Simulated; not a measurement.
## CH8ClNSi2: molecular dynamics

CH8ClNSi2, SMILES C[SiH2][SiH](N)Cl, computed with RKS BLYP-d3bj/def2-SVP.

The geometry comes from this level: PBE0-D4/def2-TZVP. Figures and captions count atoms from 1; the log counts them from 0 in places.

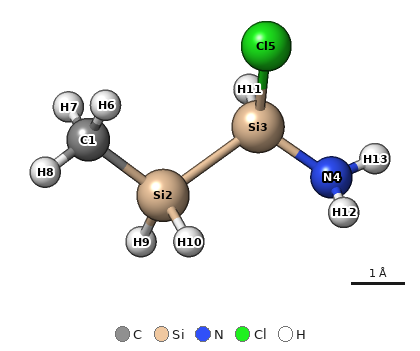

The starting structure (ball-and-stick view, seen at a tilt; atoms are numbered from 1 in the order of the input).

## The input
```yaml
crystal:
  periodic: [false, false, false]
  atoms:
    - {symbol: C, position_ang: [-0.778207, -1.038479, 1.892707]}
    - {symbol: Si, position_ang: [0.543823, -0.703093, 0.609596]}
    - {symbol: Si, position_ang: [-0.291270, 0.581296, -1.156470]}
    - {symbol: N, position_ang: [0.997229, 1.200647, -2.087280]}
    - {symbol: Cl, position_ang: [-1.498000, 2.043043, -0.272341]}
    - {symbol: H, position_ang: [-1.193179, -0.098379, 2.261739]}
    - {symbol: H, position_ang: [-1.594638, -1.623358, 1.463399]}
    - {symbol: H, position_ang: [-0.367950, -1.593883, 2.738768]}
    - {symbol: H, position_ang: [1.100950, -1.975638, 0.069524]}
    - {symbol: H, position_ang: [1.676121, 0.063865, 1.207490]}
    - {symbol: H, position_ang: [-1.200024, -0.126617, -2.091685]}
    - {symbol: H, position_ang: [1.800459, 1.608747, -1.636578]}
    - {symbol: H, position_ang: [0.825088, 1.627051, -2.984069]}
basis:
  gaussian: {orbitals: def2-SVP}
hamiltonian: {xc: {name: BLYP}, dispersion: d3bj}
md: {timestep: 1 fs, n_steps: 30, ensemble: nvt_langevin, temperature: 1500, initial_velocities: maxwell_boltzmann, friction: 0.01, seed: 385}
```

Run as:
```bash
dft run in.yaml --threads 4 --pin off --events-out ev --progress --plain --max-ram 10444MiB
```

## The program's output
```
Functional definition: BLYP
  name "BLYP"
  cite "Becke, Phys. Rev. A 38, 3098 (1988) doi:10.1103/PhysRevA.38.3098"
  cite "Lee, Yang & Parr, Phys. Rev. B 37, 785 (1988) doi:10.1103/PhysRevB.37.785"
  parameter beta = 0.0042
  parameter a = 0.04918
  parameter b = 0.132
  parameter c = 0.2533
  parameter d = 0.349
  exchange = b88_x(beta = beta)
  correlation = lyp_c(a = a, b = b, c = c, d = d)
1381 factors; their error is unknown
mean field evaluation 1: about -30909.7283 eV, gradient 8.2e1 eV
mean field evaluation 2: about -30865.7947 eV, gradient 1.4e2 eV
mean field evaluation 4: about -30924.2794 eV, gradient 1.4e1 eV
mean field evaluation 8: about -30924.7607 eV, gradient 1.8e-1 eV
mean field evaluation 16: about -30924.6633 eV, gradient 2.4e-4 eV
mean field -30924.66325451 eV, -1136.4604131135 hartree, gradient 1.3e-5 eV, S^2 0.000000; 0 other end points of the search recorded, 0 dependent functions left out
the calculation of the forces begins
reference -30924.66364685 eV, -1136.4604275318 hartree; 33, 33 occupied and 89, 89 virtual orbitals, 1381 factors
md step     0: t =     0.00 fs  T =  1384.6 K  F+E_penalty+E_count = -30925.40292663 eV  E_kin = 2.326680 eV  (29 SCF iters)
these checks for a lower state are left out or cut short: starts, cluster_reference, orbital_swaps, neighbouring_geometries, increment
1381 factors; their error is unknown
mean field -30924.01402515 eV, -1136.4365543747 hartree, gradient 8.3e-6 eV, S^2 0.000000; 0 other end points of the search recorded, 0 dependent functions left out
the calculation of the forces begins
reference -30924.01441437 eV, -1136.4365686784 hartree; 33, 33 occupied and 89, 89 virtual orbitals, 1381 factors
md step     1: t =     1.00 fs  T =  1078.4 K  F+E_penalty+E_count = -30924.75425520 eV  E_kin = 1.812039 eV  (28 SCF iters, 3 dispersion substeps)
[... from here on the SCF iterations and repeated set-up lines of each step are left out, up to the last step ...]
md step     2: t =     2.00 fs  T =   835.9 K  F+E_penalty+E_count = -30924.28244573 eV  E_kin = 1.404607 eV  (30 SCF iters, 3 dispersion substeps)
md step     3: t =     3.00 fs  T =  1141.2 K  F+E_penalty+E_count = -30924.71093715 eV  E_kin = 1.917723 eV  (30 SCF iters, 3 dispersion substeps)
md step     4: t =     4.00 fs  T =  1050.0 K  F+E_penalty+E_count = -30924.46615547 eV  E_kin = 1.764406 eV  (29 SCF iters, 3 dispersion substeps)
md step     5: t =     5.00 fs  T =   749.5 K  F+E_penalty+E_count = -30923.95036345 eV  E_kin = 1.259414 eV  (31 SCF iters, 3 dispersion substeps)
md step     6: t =     6.00 fs  T =   606.8 K  F+E_penalty+E_count = -30923.60027605 eV  E_kin = 1.019591 eV  (31 SCF iters, 3 dispersion substeps)
md step     7: t =     7.00 fs  T =   585.8 K  F+E_penalty+E_count = -30923.51107120 eV  E_kin = 0.984308 eV  (31 SCF iters, 3 dispersion substeps)
md step     8: t =     8.00 fs  T =   605.8 K  F+E_penalty+E_count = -30923.63806327 eV  E_kin = 1.018006 eV  (31 SCF iters, 3 dispersion substeps)
md step     9: t =     9.00 fs  T =   762.8 K  F+E_penalty+E_count = -30923.87893681 eV  E_kin = 1.281773 eV  (31 SCF iters, 3 dispersion substeps)
md step    10: t =    10.00 fs  T =   843.5 K  F+E_penalty+E_count = -30924.12546526 eV  E_kin = 1.417410 eV  (31 SCF iters, 3 dispersion substeps)
md step    11: t =    11.00 fs  T =   776.5 K  F+E_penalty+E_count = -30923.94715969 eV  E_kin = 1.304834 eV  (30 SCF iters, 3 dispersion substeps)
md step    12: t =    12.00 fs  T =   727.6 K  F+E_penalty+E_count = -30923.74412884 eV  E_kin = 1.222630 eV  (31 SCF iters, 3 dispersion substeps)
md step    13: t =    13.00 fs  T =  1129.5 K  F+E_penalty+E_count = -30924.44162057 eV  E_kin = 1.898043 eV  (31 SCF iters, 3 dispersion substeps)
md step    14: t =    14.00 fs  T =  1236.8 K  F+E_penalty+E_count = -30924.60805575 eV  E_kin = 2.078315 eV  (31 SCF iters, 3 dispersion substeps)
md step    15: t =    15.00 fs  T =  1006.1 K  F+E_penalty+E_count = -30924.30239845 eV  E_kin = 1.690713 eV  (31 SCF iters, 3 dispersion substeps)
md step    16: t =    16.00 fs  T =   838.2 K  F+E_penalty+E_count = -30924.03109293 eV  E_kin = 1.408514 eV  (31 SCF iters, 3 dispersion substeps)
md step    17: t =    17.00 fs  T =   848.9 K  F+E_penalty+E_count = -30923.98197410 eV  E_kin = 1.426392 eV  (31 SCF iters, 3 dispersion substeps)
md step    18: t =    18.00 fs  T =  1042.2 K  F+E_penalty+E_count = -30924.18354370 eV  E_kin = 1.751246 eV  (31 SCF iters, 3 dispersion substeps)
md step    19: t =    19.00 fs  T =  1282.9 K  F+E_penalty+E_count = -30924.46734120 eV  E_kin = 2.155734 eV  (30 SCF iters, 3 dispersion substeps)
md step    20: t =    20.00 fs  T =  1296.9 K  F+E_penalty+E_count = -30924.47494559 eV  E_kin = 2.179325 eV  (31 SCF iters, 3 dispersion substeps)
md step    21: t =    21.00 fs  T =   989.6 K  F+E_penalty+E_count = -30923.97575453 eV  E_kin = 1.662894 eV  (31 SCF iters, 3 dispersion substeps)
md step    22: t =    22.00 fs  T =  1065.7 K  F+E_penalty+E_count = -30924.01383666 eV  E_kin = 1.790728 eV  (31 SCF iters, 3 dispersion substeps)
md step    23: t =    23.00 fs  T =  1331.2 K  F+E_penalty+E_count = -30924.46232950 eV  E_kin = 2.236994 eV  (29 SCF iters, 3 dispersion substeps)
md step    24: t =    24.00 fs  T =  1195.8 K  F+E_penalty+E_count = -30924.28942855 eV  E_kin = 2.009382 eV  (30 SCF iters, 3 dispersion substeps)
md step    25: t =    25.00 fs  T =   949.9 K  F+E_penalty+E_count = -30923.72757219 eV  E_kin = 1.596190 eV  (30 SCF iters, 3 dispersion substeps)
md step    26: t =    26.00 fs  T =   707.8 K  F+E_penalty+E_count = -30923.24515307 eV  E_kin = 1.189294 eV  (31 SCF iters, 3 dispersion substeps)
md step    27: t =    27.00 fs  T =   608.4 K  F+E_penalty+E_count = -30923.07251791 eV  E_kin = 1.022308 eV  (31 SCF iters, 3 dispersion substeps)
md step    28: t =    28.00 fs  T =   652.9 K  F+E_penalty+E_count = -30923.21393278 eV  E_kin = 1.097137 eV  (31 SCF iters, 3 dispersion substeps)
md step    29: t =    29.00 fs  T =   870.5 K  F+E_penalty+E_count = -30923.65008658 eV  E_kin = 1.462707 eV  (31 SCF iters, 3 dispersion substeps)
these checks for a lower state are left out or cut short: starts, cluster_reference, orbital_swaps, neighbouring_geometries, increment
1381 factors; their error is unknown
mean field -30923.41365824 eV, -1136.4144912976 hartree, gradient 1.4e-5 eV, S^2 0.000000; 0 other end points of the search recorded, 0 dependent functions left out
the calculation of the forces begins
reference -30923.41405599 eV, -1136.4145059147 hartree; 33, 33 occupied and 89, 89 virtual orbitals, 1381 factors
1381 factors; their error is unknown
mean field evaluation 256: about -30922.8058 eV, gradient 1.6e1 eV
mean field -30923.41365824 eV, -1136.4144912976 hartree, gradient 1.5e-5 eV, S^2 0.000000; 1 other end points of the search recorded, 0 dependent functions left out
the calculation of the forces begins
reference -30923.41405599 eV, -1136.4145059147 hartree; 33, 33 occupied and 89, 89 virtual orbitals, 1381 factors
md step    30: t =    30.00 fs  T =  1171.9 K  F+E_penalty+E_count = -30924.12033803 eV  E_kin = 1.969165 eV  (30 SCF iters, 3 dispersion substeps)
```

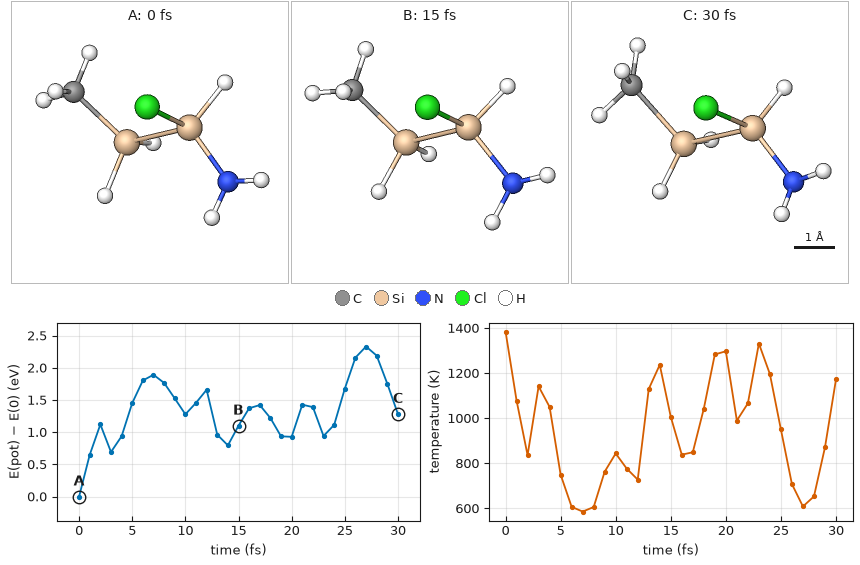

Frames of the molecular dynamics (ball-and-stick, seen at a tilt) above the curves, on which the letters mark them. The trajectory kept here has 31 frames over 30 fs. The temperature starts at 1385 K, ranges from 586 to 1385 K and averages 991 K over the second half. The potential energy ends 1.283 eV above its first value. After an unweighted best fit of the last frame on the first, the root-mean-square displacement is 0.32 Å.

```
Total energy: -30924.12073578 eV, -1136.4404759179 hartree
Atom 0 at    -0.835480    -1.185114     2.016022 Å, force     1.688801     1.480063     0.521075 eV/Å
Atom 1 at     0.624888    -0.722817     0.718441 Å, force    -2.875584    -0.766958    -1.624646 eV/Å
Atom 2 at    -0.323883     0.523383    -1.190425 Å, force     0.754372    -0.107483     1.903332 eV/Å
Atom 3 at     0.853103     1.293058    -2.234586 Å, force    -0.557922     2.058339    -1.788812 eV/Å
Atom 4 at    -1.580354     2.048015    -0.171857 Å, force     0.245458    -0.811441    -0.622302 eV/Å
Atom 5 at    -1.590860    -0.360007     2.154475 Å, force     1.009770     0.287923     0.125198 eV/Å
Atom 6 at    -1.573754    -2.006810     1.887003 Å, force     1.099851    -0.698534    -0.008993 eV/Å
Atom 7 at    -0.010851    -1.195894     2.883763 Å, force    -2.368630    -0.548140    -0.692647 eV/Å
Atom 8 at     1.112577    -2.071154     0.146500 Å, force     0.324454     0.688994     0.410680 eV/Å
Atom 9 at     1.506749     0.258841     1.297331 Å, force     0.983384     0.257271     0.772387 eV/Å
Atom 10 at    -0.950506    -0.592624    -1.952503 Å, force    -0.610805     0.402291    -0.434270 eV/Å
Atom 11 at     1.356902     2.174473    -1.970227 Å, force    -0.018107    -0.979562     0.861485 eV/Å
Atom 12 at     0.358381     1.767574    -3.061669 Å, force     0.324958    -1.262761     0.577513 eV/Å
Dipole moment:     0.187771     0.051694    -0.151091 e Å
```

## Trajectory as extended XYZ (Å, eV, eV/Å), 8 of the 31 frames kept, from step=0 to step=30
```
13
Properties=species:S:1:pos:R:3:forces:R:3 step=0 time_fs=0.0 energy=-30925.40293 temperature=1384.6
C    -0.7782   -1.0385    1.8927    0.0757   0.0234  -0.0452
Si    0.5438   -0.7031    0.6096    0.1516   0.0819  -0.2636
Si   -0.2913    0.5813   -1.1565   -0.2076  -0.5404   0.1585
N     0.9972    1.2006   -2.0873    0.2132  -0.3299  -0.1375
Cl   -1.4980    2.0430   -0.2723   -0.4313   0.5224   0.3855
H    -1.1932   -0.0984    2.2617   -0.2101   0.4682   0.1561
H    -1.5946   -1.6234    1.4634   -0.4087  -0.2868  -0.2104
H    -0.3679   -1.5939    2.7388    0.1917  -0.2807   0.4315
H     1.1010   -1.9756    0.0695    0.1006  -0.2182  -0.0717
H     1.6761    0.0639    1.2075    0.1769   0.1222   0.1036
H    -1.2000   -0.1266   -2.0917   -0.1214  -0.1695  -0.1716
H     1.8005    1.6087   -1.6366    0.5708   0.2925   0.3047
H     0.8251    1.6271   -2.9841   -0.1014   0.3149  -0.6399
13
Properties=species:S:1:pos:R:3:forces:R:3 step=4 time_fs=4.0 energy=-30924.46615 temperature=1050.0
C    -0.7377   -1.0827    1.9232   -3.1550   2.7764  -1.0219
Si    0.5532   -0.7088    0.5984    0.7229   1.8524   1.8240
Si   -0.2958    0.5881   -1.1349   -0.3319  -0.1343  -1.2691
N     0.9663    1.2220   -2.1264    2.9226   1.5811   0.6571
Cl   -1.4969    2.0309   -0.2749   -0.5666   0.9379   0.9062
H    -1.3357   -0.0282    2.1310    1.6576  -1.8348  -0.0868
H    -1.6518   -1.5360    1.3584    1.3192  -0.4415   1.1661
H    -0.3953   -1.4821    2.8955   -0.2683  -0.3978  -0.2421
H     1.2370   -1.8704    0.2313    0.7800  -1.9755  -0.9798
H     1.7886    0.0277    1.2876   -0.9836  -0.0936  -0.5632
H    -1.3406    0.0745   -2.1085    0.5082  -0.4689   0.1449
H     1.8235    1.7837   -1.7227   -1.9021  -1.5405  -0.3398
H     0.8863    1.6469   -3.0531   -0.7030  -0.2608  -0.1955
13
Properties=species:S:1:pos:R:3:forces:R:3 step=9 time_fs=9.0 energy=-30923.87894 temperature=762.8
C    -0.7385   -1.0864    1.9520    1.2900  -1.7103  -0.4333
Si    0.5567   -0.7123    0.5985    2.0184  -1.9442   1.0808
Si   -0.3131    0.5932   -1.1167   -0.1225   0.2623  -2.7963
N     0.9483    1.2469   -2.1792    2.7592   1.3749   2.6308
Cl   -1.5019    2.0412   -0.2662   -0.5437   1.0182   1.1291
H    -1.2518   -0.2105    2.0030   -1.2723   4.1250   0.7631
H    -1.5880   -1.5096    1.4113   -0.3026  -1.8553   0.2766
H    -0.4827   -1.3657    3.0273   -0.1856  -0.3862  -1.3251
H     1.5283   -1.9907    0.2331   -1.4286   1.0038  -0.1348
H     1.6996   -0.0472    1.3107   -0.0872   0.7274  -0.1454
H    -1.4136    0.1784   -2.1475    0.9521  -0.5807   0.5901
H     1.7771    1.8920   -1.7393   -2.2955  -2.0653  -0.8362
H     0.8579    1.6406   -3.1007   -0.7816   0.0303  -0.7996
13
Properties=species:S:1:pos:R:3:forces:R:3 step=13 time_fs=13.0 energy=-30924.44162 temperature=1129.5
C    -0.7461   -1.0992    1.9541   -1.8445   2.3666  -2.1615
Si    0.5654   -0.7297    0.6100    0.5219  -2.4219   0.0869
Si   -0.3276    0.5880   -1.1194    1.0153   0.6087  -2.4130
N     0.9564    1.2826   -2.2140   -4.0547  -3.1339  -1.3800
Cl   -1.5120    2.0520   -0.2530   -0.3916   0.7065   0.8398
H    -1.2057   -0.0180    2.0553    0.3087  -1.4785  -0.2347
H    -1.5609   -1.7449    1.5504    0.0726   0.1542   0.0863
H    -0.5918   -1.3602    2.9654    1.0902  -0.7865   1.5674
H     1.5014   -1.9955    0.1880   -1.2226   1.0016   0.0154
H     1.5857   -0.0094    1.2915    1.0712   1.3012   0.5674
H    -1.3091    0.1238   -2.1492    0.1175  -0.6844   0.1330
H     1.6002    1.8297   -1.7955    3.2273   2.6573   1.7619
H     0.7123    1.6046   -3.1840    0.0886  -0.2909   1.1313
13
Properties=species:S:1:pos:R:3:forces:R:3 step=17 time_fs=17.0 energy=-30923.98197 temperature=848.9
C    -0.7745   -1.1038    1.9446   -0.7502   0.0923   1.3290
Si    0.5844   -0.7462    0.6239   -0.4794   1.2710   1.2474
Si   -0.3412    0.5700   -1.1296    2.0453   1.0571  -1.1953
N     0.9362    1.2993   -2.2560    2.2610   0.6917   5.0791
Cl   -1.5239    2.0572   -0.2331   -0.2706   0.1984   0.3760
H    -1.1717    0.0284    2.0777   -0.1671  -2.4764  -0.2315
H    -1.5017   -1.9911    1.6747    0.5106   2.0007  -0.1046
H    -0.4995   -1.4648    3.0269    0.3725   0.7753  -1.5735
H     1.2742   -1.8973    0.1359    0.6706  -1.1476  -0.5675
H     1.5893    0.1830    1.3178   -0.1994  -0.2493  -0.3196
H    -1.1607   -0.0476   -2.1578   -0.6494  -0.6322  -0.3682
H     1.7379    2.0637   -1.7194   -3.1337  -2.5934  -2.4186
H     0.5517    1.5613   -3.1342   -0.2102   1.0125  -1.2528
13
Properties=species:S:1:pos:R:3:forces:R:3 step=21 time_fs=21.0 energy=-30923.97575 temperature=989.6
C    -0.8209   -1.1217    1.9597    4.8124  -2.9762   1.3475
Si    0.6020   -0.7478    0.6546   -0.9924   1.5722   0.4714
Si   -0.3405    0.5559   -1.1392    1.2435  -0.3647  -1.9597
N     0.9283    1.3188   -2.2545   -6.7393  -6.0331  -2.7867
Cl   -1.5378    2.0537   -0.2147   -0.1922  -0.1451  -0.0170
H    -1.1930   -0.1763    2.0457   -2.1428   2.8428   0.7920
H    -1.4244   -1.9918    1.8086   -1.2493  -0.4542  -0.8705
H    -0.2652   -1.4887    2.9617   -0.8309   1.1926  -1.5591
H     1.1036   -1.9697    0.0437    0.7654  -0.5785  -0.1626
H     1.5716    0.3559    1.2642   -0.4167  -1.1991  -0.3185
H    -1.0749   -0.3500   -2.2467    0.2172   0.8953   1.1055
H     1.4738    1.9683   -1.9412    4.5461   5.5702   2.6698
H     0.4251    1.6254   -3.1492    0.9790  -0.3222   1.2879
13
Properties=species:S:1:pos:R:3:forces:R:3 step=26 time_fs=26.0 energy=-30923.24515 temperature=707.8
C    -0.8270   -1.1659    2.0006   -2.0423   2.3175  -2.1914
Si    0.6220   -0.7351    0.7006   -2.5444  -1.3297  -2.2276
Si   -0.3282    0.5373   -1.1698    0.4801  -1.1338  -0.0897
N     0.8725    1.2867   -2.2474    2.5576   3.3734   1.5229
Cl   -1.5583    2.0516   -0.1881    0.0177  -0.5569  -0.4073
H    -1.5448   -0.1759    2.0798    1.9613  -1.8897   0.3146
H    -1.5882   -2.0048    1.8821    1.2364   0.3729  -0.2278
H    -0.0961   -1.3168    2.7513    0.1888  -0.2506   2.3230
H     1.0623   -2.1417    0.0092    0.2160   1.4629   0.8771
H     1.4889    0.3331    1.1830    0.8947  -0.0476   0.7354
H    -0.9704   -0.6100   -2.1572    0.1076   1.5245   0.8406
H     1.5157    2.3138   -1.9888   -2.1105  -3.8234   0.0653
H     0.4472    1.7248   -3.0385   -0.9629  -0.0196  -1.5349
13
Properties=species:S:1:pos:R:3:forces:R:3 step=30 time_fs=30.0 energy=-30924.12034 temperature=1171.9
C    -0.8355   -1.1851    2.0160    1.6888   1.4801   0.5211
Si    0.6249   -0.7228    0.7184   -2.8756  -0.7670  -1.6246
Si   -0.3239    0.5234   -1.1904    0.7544  -0.1075   1.9033
N     0.8531    1.2931   -2.2346   -0.5579   2.0583  -1.7888
Cl   -1.5804    2.0480   -0.1719    0.2455  -0.8114  -0.6223
H    -1.5909   -0.3600    2.1545    1.0098   0.2879   0.1252
H    -1.5738   -2.0068    1.8870    1.0999  -0.6985  -0.0090
H    -0.0109   -1.1959    2.8838   -2.3686  -0.5481  -0.6926
H     1.1126   -2.0712    0.1465    0.3245   0.6890   0.4107
H     1.5067    0.2588    1.2973    0.9834   0.2573   0.7724
H    -0.9505   -0.5926   -1.9525   -0.6108   0.4023  -0.4343
H     1.3569    2.1745   -1.9702   -0.0181  -0.9796   0.8615
H     0.3584    1.7676   -3.0617    0.3250  -1.2628   0.5775
```

## Key numbers

| quantity | value |
| --- | --- |
| outcome | finished |
| mean temperature over the second half | 991 K |
| trajectory | 30 steps, 30 fs |
| ensemble | nvt_langevin |
| temperature in the input | 1500 K |
| time step | 1 fs |
| potential energy (last step) | −30924.1207 eV |
| mean-field energy (last step) | −30923.4141 eV |
| dispersion energy (last step) | −0.7067 eV |
| SCF solution under orbital rotations (last step) | stable |
| largest force (length of the vector) (last step) | 3.391 eV/Å |
| dipole moment (last step) | 1.18 D |
| hardware | 4 threads of AMD EPYC, 23 GiB of memory available, shared host |
| wall time | 36 s (CPU time 2.2 min) |
| peak memory | 0.19 GiB |

## Notes

So short a trajectory is not equilibrated. The logged temperature at the start can lie below the typed one, since it is counted over all degrees of freedom. The mean temperature stays far from the 1500 K of the thermostat over the second half: the run isn't equilibrated.
